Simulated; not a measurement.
**Energy of TiAl along an even scaling of the cell**

System: TiAl (Pm, 2 atoms in the cell).
Method: DFT LDA, scalar-relativistic, plane waves, PAW, no spin polarisation.

The 5 runs differ only in the geometry, by an even scaling of the cell at fixed fractional positions. The structure derives from a Materials Project entry.

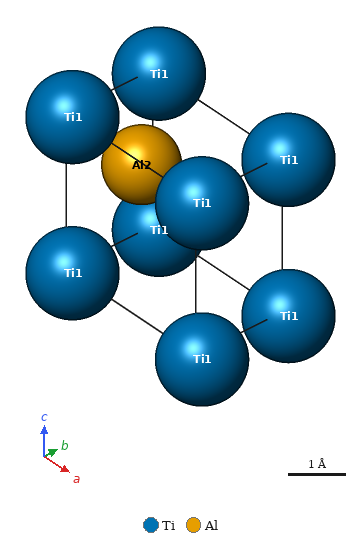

Figure 1. The structure of run 3 (spheres-only view of the cell of the calculation, set on other vectors, seen slightly off an axis; atoms are numbered from 1 in the order of the input).

## Input of run 3
```yaml
crystal:
  lattice:
    - [2.7885711358, 0.0, 0.0]
    - [-1.3942855679, 2.4149734439, 0.0]
    - [0.0, 0.0, 4.5527835038]
  atoms:
    - { symbol: Ti, position: [0.0481105505, 0.0, 0.0] }
    - { symbol: Al, position: [0.2479820949, 0.6666666667, 0.5] }
basis:
  ecutwfc: 520.0
kpoints:
  mp_grid: { grid: [18, 18, 10] }
hamiltonian:
  xc: lda
scf:
  occupations: { method: gaussian, width: 0.15 }
output:
  forces: true
  stress: true
  eigenvalues: true
```

Command:
```bash
dft run input.yaml --threads 1 --pin off --max-ram 2048MiB --backend cpu --events-out ev --progress --plain --runs-dir out
```

Lattice vectors (Å) and fractional positions of run 3:
```
   2.788571    0.000000    0.000000
  -1.394286    2.414973    0.000000
   0.000000    0.000000    4.552784
Ti  0.048111  0.000000  0.000000
Al  0.247982  0.666667  0.500000
```

Run 2 differs from it as follows:
```diff
-    - [2.7885711358, 0.0, 0.0]
-    - [-1.3942855679, 2.4149734439, 0.0]
-    - [0.0, 0.0, 4.5527835038]
+    - [2.7649510919, 0.0, 0.0]
+    - [-1.3824755459, 2.3945178858, 0.0]
+    - [0.0, 0.0, 4.5142200456]
```

## Results, with one run withheld

```csv
run,volume per atom (Å³),"free energy per atom, from the lowest run given (meV)",pressure (GPa)
1,14.568,43.58,11.61
2,14.944,?,?
3,15.330,6.28,4.36
4,16.113,0.00,−1.56
5,16.519,7.26,−4.12
```

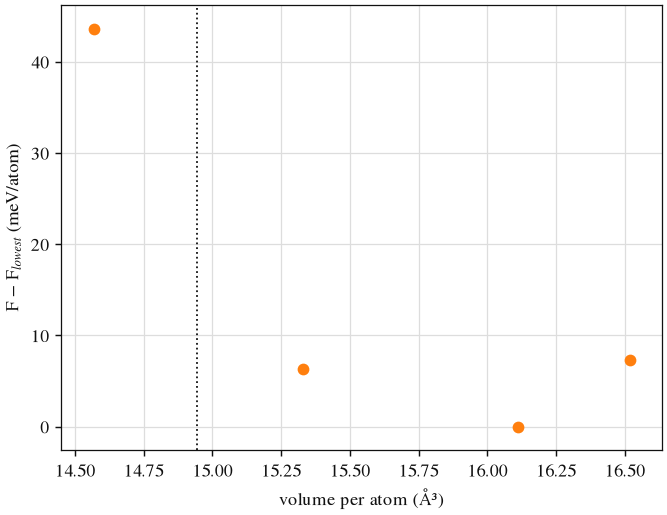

Figure 2. Free energy per atom of the runs given; the dotted line marks run 2.

What should run 2 give?

A quadratic polynomial in V^(−2/3) (the Birch–Murnaghan form), fitted to the 4 runs given, misses them by at most 0.04 meV per atom. With x = V^(−2/3) − 0.16016 Å⁻², it reads F = 0.80284 + 1940.6 x + 5.0378e+05 x² (meV per atom). At run 2 it gives 20.82 meV per atom, and the run itself gives 20.89. The slope of the fit gives a pressure −dF/dV of 7.82 GPa there, and the run prints 7.83 GPa. The fit has its minimum at 15.887 Å³ per atom, where V d²F/dV² gives 113 GPa. Cell shape and fractional positions are held, so this is the stiffness under even scaling; the relaxed bulk modulus wasn't computed.

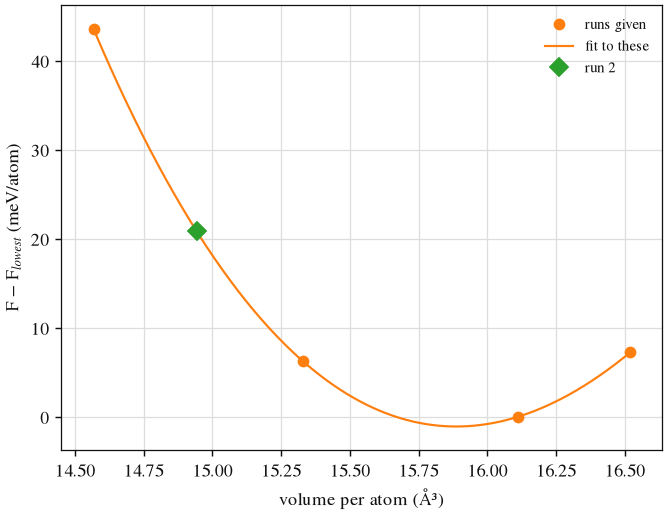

Figure 3. The fit and the withheld run.

## Output, shortened to warnings, some set-up lines, iterations and results (run 2)
```
Basis set: ecut = 520 eV, 785 PW (Γ)
Symmetry: 2 space group operations
k-points: 984 of 3240 (time reversal used)
Initial density: superposition of atomic densities (neutral atoms: chi_scale 0, normalization atom), corrected by the library's trained network
[...]
SCF iter   1: F=—  HF=-2963.524743 eV  |F-HF|=—  |Δ(HF+E_count)|=         —  Δρ=9.23e-3  dr2=3.39e-2  ethr=1.77e-3  ⟨swp⟩=5.0  Hψ=59806  notcnv=0
SCF iter   2: F=—  HF=-2963.521079 eV  |F-HF|=—  |Δ(HF+E_count)|=   3.66e-3  Δρ=5.96e-3  dr2=1.80e-2  ethr=2.26e-4  ⟨swp⟩=1.0  Hψ=19680  notcnv=0
SCF iter   3: F=—  HF=-2963.517805 eV  |F-HF|=—  |Δ(HF+E_count)|=   3.27e-3  Δρ=1.09e-3  dr2=6.27e-4  ethr=1.20e-4  ⟨swp⟩=2.0  Hψ=13920  notcnv=0
SCF iter   4: F=—  HF=-2963.517642 eV  |F-HF|=—  |Δ(HF+E_count)|=   1.64e-4  Δρ=2.94e-4  dr2=2.26e-5  ethr=4.18e-6  ⟨swp⟩=2.3  Hψ=16355  notcnv=0
SCF iter   5: F=—  HF=-2963.517638 eV  |F-HF|=—  |Δ(HF+E_count)|=   3.70e-6  Δρ=5.72e-5  dr2=6.16e-7  ethr=1.50e-7  ⟨swp⟩=2.5  Hψ=18332  notcnv=0
SCF iter   6: F=-2963.517638 eV  HF=-2963.517638 eV  |F-HF|=2.29e-9  |Δ(HF+E_count)|=   4.39e-8  Δρ=6.99e-6  dr2=9.82e-9  ethr=6.67e-10  ⟨swp⟩=5.3  Hψ=50078  notcnv=0
SCF 1 converged in 6 iterations: F = -2963.517638 eV  dr2 = 9.82e-9
SCF converged after 6 iterations
Free energy (F): -2963.517638 eV
Harris-Foulkes:  -2963.517638 eV  (|F-HF|=2.29e-9)
Internal energy: -2963.492795 eV  (E = F + TS)
E sigma→0 (E₀):  -2963.505216 eV
Entropy (-TS):   -0.024843 eV (-12.421 meV/atom)
Fermi energy:    11.656092 eV
--- Per-component energies (eV) ---
  E_band       = -147.895107
  E_kinetic    = 300.282607
  E_local      = -1113.265071  (includes V_loc(G=0)·N_el)
  E_nonlocal   = 24.073058
  E_hartree    = 485.595505
  E_xc         = -137.843367
  E_vxc        = -153.288207  (∫ρ·V_xc dr)
  E_paw        = -1443.239012  (= ΣΔE_a)
  E_vpaw       = -176.890638  (= ΣTr[D̂ρ^β])
  E_aug_tail   = 0.000053  (compensation charges beyond the density's cutoff)
  E_ewald      = -1079.478233
  E_core_change = 0.381667  (= ΣΔE_core)
  E_smearing   = -0.024843  (= −TS)
  E_closure    = 0.000000  (closes the sum)
  Σ components = -2963.517638   (vs F -2963.517638, Δ=0.00e0)
--- Forces (eV/Å), atoms counted from 1 ---
  atom   1  Ti    -0.80190976     0.38695041     0.00000000
  atom   2  Al     0.80193560    -0.38695835     0.00000000
  max |Σ_I F_I| component: 2.58e-5 eV/Å
--- Stress (GPa, compression-positive) ---
        4.837115      -7.027215       0.000000
       -7.027215       6.760972       0.000000
        0.000000       0.000000      11.896258
  P = ⅓ Tr σ = 7.8314 GPa (78.314 kbar)
```

Run times: 5 timed runs behind this (LDA single point; inputs of 2 atoms) took 19 to 20 s of wall time each (median 19 s), on one thread of Intel Xeon 6975P-C (Granite Rapids). The hosts were shared with other jobs. The program was a development build.
